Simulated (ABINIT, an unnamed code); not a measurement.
# Quasiparticle gap of BaTe (Fm-3m) in ABINIT, part 2 of 3

Wanted: ground state, empty states, screening and self-energy for BaTe (Fm-3m).

ABINIT 10.8.3.22 (patched build); PBE and many-body steps on it, plane waves. Known limits of the many-body steps: not at the basis limit; exchange with frozen shells missing; no spin-orbit coupling; coarse k mesh.

So far. Step 2 (Ground state): The gap is indirect, with the least direct gap 0.37 eV higher.

The database entry behind the starting cell differs from later determinations by our own check (about 0.2 % short), so it need not match the best structure at ambient conditions.

## (3) Bands along the symmetry lines

Level of this step: DFT, PBE, plane waves, norm-conserving pseudopotentials (ABINIT).

Levels along a band path, at the cheap level, show where the edges lie and whether the meshes to come will hold them.

run.abi reads:

```
acell 3*1.0 Angstrom
rprim 
  -0.000000000000 3.493000000000 3.493000000000
  3.493000000000 -0.000000000000 3.493000000000
  3.493000000000 3.493000000000 -0.000000000000
ntypat 2
znucl 56 52
natom 2
typat 1 2
xred 
  0.000000000000 0.000000000000 0.000000000000
  0.500000000000 0.500000000000 0.500000000000
pp_dirpath "pseudos"
pseudos "Ba.upf, Te.upf"
ecut 34
iscf -2
irdden 1
kptopt 0
nkpt 50
kpt 
  0.00000000 0.00000000 0.00000000
  0.06250000 0.00000000 0.06250000
  0.12500000 0.00000000 0.12500000
  0.18750000 0.00000000 0.18750000
  0.25000000 0.00000000 0.25000000
  0.31250000 0.00000000 0.31250000
  0.37500000 0.00000000 0.37500000
  0.43750000 0.00000000 0.43750000
  0.50000000 0.00000000 0.50000000
  0.51562500 0.03125000 0.51562500
  0.53125000 0.06250000 0.53125000
  0.54687500 0.09375000 0.54687500
  0.56250000 0.12500000 0.56250000
  0.57812500 0.15625000 0.57812500
  0.59375000 0.18750000 0.59375000
  0.60937500 0.21875000 0.60937500
  0.62500000 0.25000000 0.62500000
  0.37500000 0.37500000 0.75000000
  0.32812500 0.32812500 0.65625000
  0.28125000 0.28125000 0.56250000
  0.23437500 0.23437500 0.46875000
  0.18750000 0.18750000 0.37500000
  0.14062500 0.14062500 0.28125000
  0.09375000 0.09375000 0.18750000
  0.04687500 0.04687500 0.09375000
  0.00000000 0.00000000 0.00000000
  0.06250000 0.06250000 0.06250000
  0.12500000 0.12500000 0.12500000
  0.18750000 0.18750000 0.18750000
  0.25000000 0.25000000 0.25000000
  0.31250000 0.31250000 0.31250000
  0.37500000 0.37500000 0.37500000
  0.43750000 0.43750000 0.43750000
  0.50000000 0.50000000 0.50000000
  0.50000000 0.46875000 0.53125000
  0.50000000 0.43750000 0.56250000
  0.50000000 0.40625000 0.59375000
  0.50000000 0.37500000 0.62500000
  0.50000000 0.34375000 0.65625000
  0.50000000 0.31250000 0.68750000
  0.50000000 0.28125000 0.71875000
  0.50000000 0.25000000 0.75000000
  0.50000000 0.21875000 0.71875000
  0.50000000 0.18750000 0.68750000
  0.50000000 0.15625000 0.65625000
  0.50000000 0.12500000 0.62500000
  0.50000000 0.09375000 0.59375000
  0.50000000 0.06250000 0.56250000
  0.50000000 0.03125000 0.53125000
  0.50000000 0.00000000 0.50000000
istwfk *1
nband 20
nbdbuf 2
tolwfr 1e-08
nstep 40
prtwf 0
prtvol 0
indata_prefix "in"
outdata_prefix "out"
tmpdata_prefix "tmp"
```

Run with:

```bash
> abinit run.abi > log
```

Numbers of over 12 decimals in the logs are rounded to 6 here.

The log of the run:

```text
.Version 10.8.3.22 of ABINIT. v10.8.2 released Aug 2026.

 Symmetries : space group Fm -3 m (#225); Bravais cF (face-center cubic)
[... echo of the input left out ...]
== DATASET  1 ==================================================================
-   mpi_nproc: 1, omp_nthreads: -1 (-1 if OMP is not activated)

--- !DatasetInfo
iteration_state: {dtset: 1, }
dimensions: {natom: 2, nkpt: 50, mband: 20, nsppol: 1, nspinor: 1, nspden: 1, mpw: 5577, }
cutoff_energies: {ecut:  34.0, pawecutdg:  -1.0, }
electrons: {nelect:   2.60000000E+01, charge:   0.00000000E+00, occopt:   1.00000000E+00, tsmear:   1.00000000E-02, }

 Real(R)+Recip(G) space primitive vectors, cartesian coordinates (Bohr,Bohr^-1):
 R(1)=  0.0000000  6.6008134  6.6008134  G(1)= -0.0757482  0.0757482  0.0757482
 R(2)=  6.6008134  0.0000000  6.6008134  G(2)=  0.0757482 -0.0757482  0.0757482
 R(3)=  6.6008134  6.6008134  0.0000000  G(3)=  0.0757482  0.0757482 -0.0757482
 Unit cell volume ucvol=  5.7520461E+02 bohr^3
 Angles (23,13,12)=  6.00000000E+01  6.00000000E+01  6.00000000E+01 degrees

 getcut: wavevector=  0.0000  0.0000  0.0000  ngfft=  50  50  50
         ecut(hartree)=     34.000   => boxcut(ratio)=   2.04139

--- Pseudopotential description ------------------------------------------------
- Ba Generated using ONCVPSP code by D. R. Hamann
- 56.00000  10.00000  171031                  znucl, zion, pspdat
12 -101130 2 -1 1958                          pspcod,pspxc,lmax,lloc,mmax
     nproj     2     2     2
  pspatm : epsatm=   26.75150155
         --- l  ekb(1:nproj) -->
             0    6.667868    0.674319
             1    5.008801    0.408242
             2    2.532546    0.415477
 pspatm: atomic psp has been read  and splines computed

- Te Generated using ONCVPSP code by D. R. Hamann
- 52.00000  16.00000  171031                  znucl, zion, pspdat
12 -101130 2 -1 1294                          pspcod,pspxc,lmax,lloc,mmax
     nproj     2     2     2
  pspatm : epsatm=   36.72599971
         --- l  ekb(1:nproj) -->
[...]
pspatm: atomic psp has been read  and splines computed

--------------------------------------------------------------------------------

================================================================================
 prteigrs : about to open file out_EIG
 Non-SCF case, kpt    1 (  0.00000  0.00000  0.00000), residuals and eigenvalues=
  3.96E-09  7.97E-09  1.48E-09  3.41E-09  4.86E-09  4.54E-09  1.46E-09  2.38E-09
  6.41E-09  4.34E-09  1.95E-09  2.41E-09  6.20E-09  3.30E-09  1.51E-09  3.07E-09
  5.67E-09  7.02E-09  3.94E-09  1.03E-08
 -1.1524E+00 -1.1524E+00 -1.1520E+00 -1.1520E+00 -1.1520E+00 -8.5830E-01
 -3.1210E-01 -3.1210E-01 -3.1210E-01 -2.1706E-01  1.3362E-01  1.3362E-01
  1.3362E-01  2.4209E-01  2.4232E-01  2.4232E-01  2.4232E-01  2.6525E-01
  2.6525E-01  3.8839E-01
 Non-SCF case, kpt    2 (  0.06250  0.00000  0.06250), residuals and eigenvalues=
[...]
2.7689E-01  3.9466E-01
 Non-SCF case, kpt    3 (  0.12500  0.00000  0.12500), residuals and eigenvalues=
[...]
8.11E-09  7.11E-09  7.81E-09  1.90E-07
[...]
3.1111E-01  4.1186E-01
[...]
Non-SCF case, kpt   49 (  0.50000  0.03125  0.53125), residuals and eigenvalues=
[...]
3.4671E-01  4.2039E-01
 Non-SCF case, kpt   50 (  0.50000  0.00000  0.50000), residuals and eigenvalues=
[...]
-3.1995E-01 -3.1525E-01 -3.1525E-01 -2.0948E-01  9.2700E-02  1.1990E-01
  1.1990E-01  1.9024E-01  2.9817E-01  3.0622E-01  3.4136E-01  3.4669E-01
  3.4669E-01  4.2030E-01

--- !ResultsGS
iteration_state: {dtset: 1, }
comment   : Summary of ground state results
lattice_vectors:
- [ -0.0000000,   6.6008134,   6.6008134, ]
- [  6.6008134,  -0.0000000,   6.6008134, ]
- [  6.6008134,   6.6008134,  -0.0000000, ]
lattice_lengths: [   9.33496,    9.33496,    9.33496, ]
lattice_angles: [ 60.000,  60.000,  60.000, ] # degrees, (23, 13, 12)
lattice_volume:   5.7520461E+02
convergence: {deltae:  0.000E+00, res2:  0.000E+00, residm:  9.937E-09, diffor:  0.000E+00, }
etotal    :  -1.33080750E+02
entropy   :   0.00000000E+00
fermie    :   1.33616166E-01
cartesian_stress_tensor: null
pressure_GPa: null
xred      :
- [  0.0000E+00,   0.0000E+00,   0.0000E+00, Ba]
- [  5.0000E-01,   5.0000E-01,   5.0000E-01, Te]
cartesian_forces: null
force_length_stats: {min: null, max: null, mean: null, }

 Integrated electronic density in atomic spheres:
 ------------------------------------------------
 Atom  Sphere_radius  Integrated_density
[...]
================================================================================

 ----iterations are completed or convergence reached----

 Mean square residual over all n,k,spin=   43.616E-10; max=  99.367E-10
 reduced coordinates (array xred) for    2 atoms
       0.000000000000      0.000000000000      0.000000000000
       0.500000000000      0.500000000000      0.500000000000

 cartesian coordinates (angstrom) at end:
[...]
length scales=  1.889726125908  1.889726125908  1.889726125908 bohr
              =  1.000000000000  1.000000000000  1.000000000000 angstroms
 prteigrs : about to open file out_EIG
 Eigenvalues (hartree) for nkpt=  50  k points:
 kpt#   1, nband= 20, wtk=  1.00000, kpt=  0.0000  0.0000  0.0000 (reduced coord)
[...]
kpt#   2, nband= 20, wtk=  1.00000, kpt=  0.0625  0.0000  0.0625 (reduced coord)
[...]
kpt#   3, nband= 20, wtk=  1.00000, kpt=  0.1250  0.0000  0.1250 (reduced coord)
[...]
kpt#  49, nband= 20, wtk=  1.00000, kpt=  0.5000  0.0313  0.5313 (reduced coord)
[...]
0.34087    0.34484    0.34671    0.42039
 kpt#  50, nband= 20, wtk=  1.00000, kpt=  0.5000  0.0000  0.5000 (reduced coord)
  -1.15238   -1.15236   -1.15201   -1.15200   -1.15200   -0.85761   -0.31995   -0.31525
  -0.31525   -0.20948    0.09270    0.11990    0.11990    0.19024    0.29817    0.30622
   0.34136    0.34669    0.34669    0.42030

== END DATASET(S) ==============================================================
================================================================================

 -outvars: echo values of variables after computation  --------
            nband          20
             nkpt          50
          spgroup         225
 [... the other variables as echoed above ...]

 Calculation completed.
```

Hardware: 1 MPI rank of Arm Neoverse V1, shared host.

Numbers from this step:

- gap: 1.541 eV
- k of the valence top: 0, 0, 0
- k of the conduction bottom: 0.5, 0, 0.5
- least direct gap: 1.914 eV

The gap is 1.541 eV, as in the run before at this level.

The electronic bands at the labelled points (eV, zero at the top of the highest filled band):

| point | band 10 | band 11 | band 12 | band 13 | band 14 | band 15 | band 16 | band 17 |
| --- | --- | --- | --- | --- | --- | --- | --- | --- |
| Γ | -9.54 | 0.00 | 0.00 | 0.00 | 2.95 | 2.96 | 2.96 | 2.96 |
| X | -9.34 | -1.11 | -0.37 | -0.37 | 1.54 | 4.48 | 4.70 | 5.65 |
| U | -9.14 | -1.26 | -1.04 | -0.76 | 2.59 | 5.04 | 5.22 | 5.24 |
| jump to K | -9.14 | -1.26 | -1.04 | -0.76 | 2.59 | 5.04 | 5.22 | 5.24 |
| Γ | -9.54 | 0.00 | 0.00 | 0.00 | 2.95 | 2.96 | 2.96 | 2.96 |
| L | -8.80 | -2.23 | -1.12 | -1.12 | 4.20 | 4.81 | 4.95 | 4.95 |
| W | -9.13 | -1.27 | -0.93 | -0.93 | 3.54 | 3.54 | 4.87 | 5.19 |
| X | -9.34 | -1.11 | -0.37 | -0.37 | 1.54 | 4.48 | 4.70 | 5.65 |

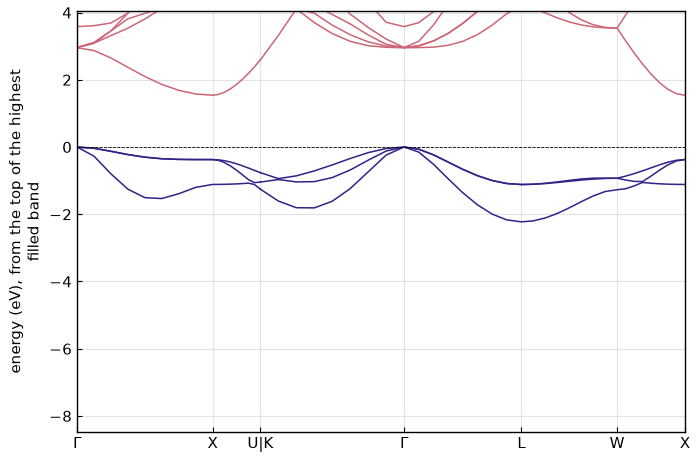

Electronic bands along the path; lines of filled and empty bands in two colours.

## (4) Empty states on the mesh, 2×2×2 mesh, 165 bands

The sums over transitions need many empty states on a uniform mesh; this step solves for them.

run.abi reads:

```
acell 3*1.0 Angstrom
rprim 
  -0.000000000000 3.493000000000 3.493000000000
  3.493000000000 -0.000000000000 3.493000000000
  3.493000000000 3.493000000000 -0.000000000000
ntypat 2
znucl 56 52
natom 2
typat 1 2
xred 
  0.000000000000 0.000000000000 0.000000000000
  0.500000000000 0.500000000000 0.500000000000
pp_dirpath "pseudos"
pseudos "Ba.upf, Te.upf"
ecut 34
ngkpt 2 2 2
nshiftk 1
shiftk 0 0 0
kptopt 1
chksymbreak 0
iscf -2
irdden 1
istwfk *1
nband 165
nbdbuf 14
tolwfr 1e-09
nstep 60
prtvol 0
indata_prefix "in"
outdata_prefix "out"
tmpdata_prefix "tmp"
```

Run with:

```bash
> abinit run.abi > log
```

The log of the run:

```text
.Version 10.8.3.22 of ABINIT. v10.8.2 released Aug 2026.

 Symmetries : space group Fm -3 m (#225); Bravais cF (face-center cubic)
[... echo of the input left out ...]
== DATASET  1 ==================================================================
-   mpi_nproc: 1, omp_nthreads: -1 (-1 if OMP is not activated)

--- !DatasetInfo
iteration_state: {dtset: 1, }
dimensions: {natom: 2, nkpt: 3, mband: 165, nsppol: 1, nspinor: 1, nspden: 1, mpw: 5577, }
cutoff_energies: {ecut:  34.0, pawecutdg:  -1.0, }
electrons: {nelect:   2.60000000E+01, charge:   0.00000000E+00, occopt:   1.00000000E+00, tsmear:   1.00000000E-02, }

 Real(R)+Recip(G) space primitive vectors, cartesian coordinates (Bohr,Bohr^-1):
 R(1)=  0.0000000  6.6008134  6.6008134  G(1)= -0.0757482  0.0757482  0.0757482
 R(2)=  6.6008134  0.0000000  6.6008134  G(2)=  0.0757482 -0.0757482  0.0757482
 R(3)=  6.6008134  6.6008134  0.0000000  G(3)=  0.0757482  0.0757482 -0.0757482
 Unit cell volume ucvol=  5.7520461E+02 bohr^3
 Angles (23,13,12)=  6.00000000E+01  6.00000000E+01  6.00000000E+01 degrees

 getcut: wavevector=  0.0000  0.0000  0.0000  ngfft=  50  50  50
         ecut(hartree)=     34.000   => boxcut(ratio)=   2.04139

--- Pseudopotential description ------------------------------------------------
- Ba Generated using ONCVPSP code by D. R. Hamann
- 56.00000  10.00000  171031                  znucl, zion, pspdat
12 -101130 2 -1 1958                          pspcod,pspxc,lmax,lloc,mmax
     nproj     2     2     2
  pspatm : epsatm=   26.75150155
         --- l  ekb(1:nproj) -->
             0    6.667868    0.674319
             1    5.008801    0.408242
             2    2.532546    0.415477
 pspatm: atomic psp has been read  and splines computed

- Te Generated using ONCVPSP code by D. R. Hamann
- 52.00000  16.00000  171031                  znucl, zion, pspdat
12 -101130 2 -1 1294                          pspcod,pspxc,lmax,lloc,mmax
     nproj     2     2     2
  pspatm : epsatm=   36.72599971
         --- l  ekb(1:nproj) -->
[...]
pspatm: atomic psp has been read  and splines computed

--------------------------------------------------------------------------------

================================================================================
 prteigrs : about to open file out_EIG
 Non-SCF case, kpt    1 (  0.00000  0.00000  0.00000), residuals and eigenvalues=
  1.14E-10  1.06E-10  1.58E-10  1.17E-10  1.45E-10  8.01E-10  2.49E-10  3.86E-10
  7.22E-10  3.44E-10  2.27E-10  4.73E-10  7.16E-10  8.90E-10  1.18E-10  2.94E-10
  5.52E-10  3.06E-10  9.94E-10  3.31E-10  1.21E-10  5.94E-10  6.96E-10  3.50E-10
[...]
1.44E-06  2.75E-07  3.28E-06  7.93E-04  1.97E-06
 -1.1524E+00 -1.1524E+00 -1.1520E+00 -1.1520E+00 -1.1520E+00 -8.5830E-01
 -3.1210E-01 -3.1210E-01 -3.1210E-01 -2.1706E-01  1.3362E-01  1.3362E-01
  1.3362E-01  2.4209E-01  2.4232E-01  2.4232E-01  2.4232E-01  2.6525E-01
[...]
2.7167E+00  2.7744E+00  2.7744E+00  2.7744E+00  2.8375E+00  2.8578E+00
  2.8578E+00  2.8578E+00  2.8776E+00  2.8776E+00  2.8776E+00  2.9236E+00
[...]
prteigrs : prtvol=0 or 1, do not print more k-points.

--- !ResultsGS
iteration_state: {dtset: 1, }
comment   : Summary of ground state results
lattice_vectors:
- [ -0.0000000,   6.6008134,   6.6008134, ]
- [  6.6008134,  -0.0000000,   6.6008134, ]
- [  6.6008134,   6.6008134,  -0.0000000, ]
lattice_lengths: [   9.33496,    9.33496,    9.33496, ]
lattice_angles: [ 60.000,  60.000,  60.000, ] # degrees, (23, 13, 12)
lattice_volume:   5.7520461E+02
convergence: {deltae:  0.000E+00, res2:  0.000E+00, residm:  9.963E-10, diffor:  0.000E+00, }
etotal    :  -1.33080750E+02
entropy   :   0.00000000E+00
fermie    :   1.33616166E-01
cartesian_stress_tensor: null
pressure_GPa: null
xred      :
- [  0.0000E+00,   0.0000E+00,   0.0000E+00, Ba]
- [  5.0000E-01,   5.0000E-01,   5.0000E-01, Te]
cartesian_forces: null
force_length_stats: {min: null, max: null, mean: null, }

 Integrated electronic density in atomic spheres:
 ------------------------------------------------
 Atom  Sphere_radius  Integrated_density
[...]
================================================================================

 ----iterations are completed or convergence reached----

 Mean square residual over all n,k,spin=   46.428E-11; max=  99.627E-11
 reduced coordinates (array xred) for    2 atoms
       0.000000000000      0.000000000000      0.000000000000
       0.500000000000      0.500000000000      0.500000000000

 cartesian coordinates (angstrom) at end:
    1      0.000000     0.000000     0.000000
    2      3.493000     3.493000     3.493000
 length scales=  1.889726125908  1.889726125908  1.889726125908 bohr
              =  1.000000000000  1.000000000000  1.000000000000 angstroms
 prteigrs : about to open file out_EIG
 Eigenvalues (hartree) for nkpt=   3  k points:
 kpt#   1, nband=165, wtk=  0.12500, kpt=  0.0000  0.0000  0.0000 (reduced coord)
[...]
2.69094    2.69112    2.69112    2.70736    2.71669    2.71669    2.71669    2.77439
   2.77439    2.77439    2.83749    2.85781    2.85781    2.85781    2.87756    2.87756
   2.87756    2.92362    2.92363    2.92720    2.95408
 prteigrs : prtvol=0 or 1, do not print more k-points.

== END DATASET(S) ==============================================================
================================================================================

 -outvars: echo values of variables after computation  --------
            nband         165
             nkpt           3
          spgroup         225
 [... the other variables as echoed above ...]

 Calculation completed.
```

Hardware: 1 MPI rank.

Numbers from this step:

| Quantity | Value |
| --- | --- |
| gap | 1.541 eV |
| k of the valence top | 0, 0, 0 |
| k of the conduction bottom | 0.5, 0.5, 0 |
| least direct gap | 1.914 eV |
| k points computed | 3 |
| lowest point of the top converged band, above the valence top | 70.2889 eV |

On this mesh the gap is 1.541 eV.

## (5) Screening, 2×2×2 mesh, 151 bands, screening to 176.9 eV

The RPA dielectric matrix is built and inverted for each q.

This step: RPA screening on PBE, plane waves, norm-conserving pseudopotentials.

Edit run.abi of step 4 so:

```diff
@@ -20,10 +20,11 @@
 chksymbreak 0
-iscf -2
-irdden 1
 istwfk *1
-nband 165
-nbdbuf 14
-tolwfr 1e-09
-nstep 60
-prtvol 0
+occopt 1
+irdwfk 1
+optdriver 3
+nband 151
+ecuteps 6.5
+inclvkb 2
+awtr 1
+symchi 1
 indata_prefix "in"
```

Run with:

```bash
> abinit run.abi > log
```

The log of the run:

```text
.Version 10.8.3.22 of ABINIT. v10.8.2 released Aug 2026.

 Symmetries : space group Fm -3 m (#225); Bravais cF (face-center cubic)
[... echo of the input left out ...]
== DATASET  1 ==================================================================
-   mpi_nproc: 1, omp_nthreads: -1 (-1 if OMP is not activated)

--- !DatasetInfo
iteration_state: {dtset: 1, }
dimensions: {natom: 2, nkpt: 3, mband: 151, nsppol: 1, nspinor: 1, nspden: 1, mpw: 5577, }
cutoff_energies: {ecut:  34.0, pawecutdg:  -1.0, }
electrons: {nelect:   2.60000000E+01, charge:   0.00000000E+00, occopt:   1.00000000E+00, tsmear:   1.00000000E-02, }

 SCREENING: Calculation of the susceptibility and dielectric matrices

 Based on a program developped by R.W. Godby, V. Olevano, G. Onida, and L. Reining.
 Incorporated in ABINIT by V. Olevano, G.-M. Rignanese, and M. Torrent.
.Using double precision arithmetic ; gwpc =  8

[... cell and pseudopotentials left out ...]
--------------------------------------------------------------------------------

 ==== K-mesh for the wavefunctions ====
 Number of points in the irreducible wedge :     3
[... list of points left out ...]
 Together with 48 symmetry operations and time-reversal symmetry
 yields     8 points in the full Brillouin Zone.

 ==== Q-mesh for the screening function ====
 Number of points in the irreducible wedge :     3
[... list of points left out ...]
 Together with 48 symmetry operations and time-reversal symmetry
 yields     8 points in the full Brillouin Zone.

 setmesh: FFT mesh size selected  =    36x   36x   36
          total number of points  =        46656

 vcoul_init : cutoff-mode = AUXILIARY_FUNCTION
 q-points for optical limit:   1
     1)      0.000010    0.000020    0.000030

- screening: taking advantage of time-reversal symmetry
- Maximum band index for partially occupied states nbvw = 13
- Remaining bands to be divided among processors   nbcw = 138
- Number of bands treated by each node ~138

 Number of electrons calculated from density =   26.0000; Expected =   26.0000
 average of density, n =  0.045201
 r_s =    1.7415
 omega_plasma =   20.5084 [eV]

 calculating chi0 at frequencies [eV] :
  1    0.000000E+00    0.000000E+00
  2    0.000000E+00    2.050837E+01

--------------------------------------------------------------------------------
  q-point number  1        q = ( 0.000000, 0.000000, 0.000000) [r.l.u.]
--------------------------------------------------------------------------------
[... chi0 elements left out ...]
 For q-point:  0.000010 0.000020 0.000030
  dielectric constant =  11.4555
  dielectric constant without local fields =  13.8588

  Average fulfillment of the sum rule on Im[epsilon] for q-point    1 :     83.86  [%]
[... wings left out ...]
  q-point number  2        q = ( 0.500000, 0.000000, 0.000000) [r.l.u.]
--------------------------------------------------------------------------------
[... chi0 elements left out ...]
  Average fulfillment of the sum rule on Im[epsilon] for q-point    2 :     92.20  [%]

 [... 1 further q-points ...]
```

The job ended (1 MPI rank).

Numbers from this step:

```yaml
eps_infinity_with_local_fields_on_this_mesh_along_the_program_s_q_direction: 11.46
the_same_without_local_fields: 13.86
plasma_frequency: 20.51 eV
plane_waves_in_the_screening_matrix: 459
```

Local fields lower ε∞ by 17 %. On a Γ-centred mesh this coarse the value itself is usually too large, while a short band sum pulls it down.

[end of part 2 of 3]

[Paths, hosts, dates, memory and timing lines, banners, echoed tables and standing remarks are left out of the program output.]

[Logs are printed without paths, hosts, clocks, repeated set-up lines and the standing remarks that a program may print on its own settings, such as how far it seeks lower states.]

[Runs of the session that timed out or met a known fault of the program may be left out.]

[Hosts, paths, dates, database ids (printed as entryN), source tags and the programs' standing remarks are cut or masked in the printed files.]

[G0W0 gaps are taken among the corrected bands and points alone; a level outside them can change the order at an edge.]

[Where the unnamed code stands beside ABINIT at settings called matched, ABINIT's density can come from a denser mesh and the files from another edition; pairs whose starting gaps differed by over 0.03 eV were left out, so agreement reads better than it is.]
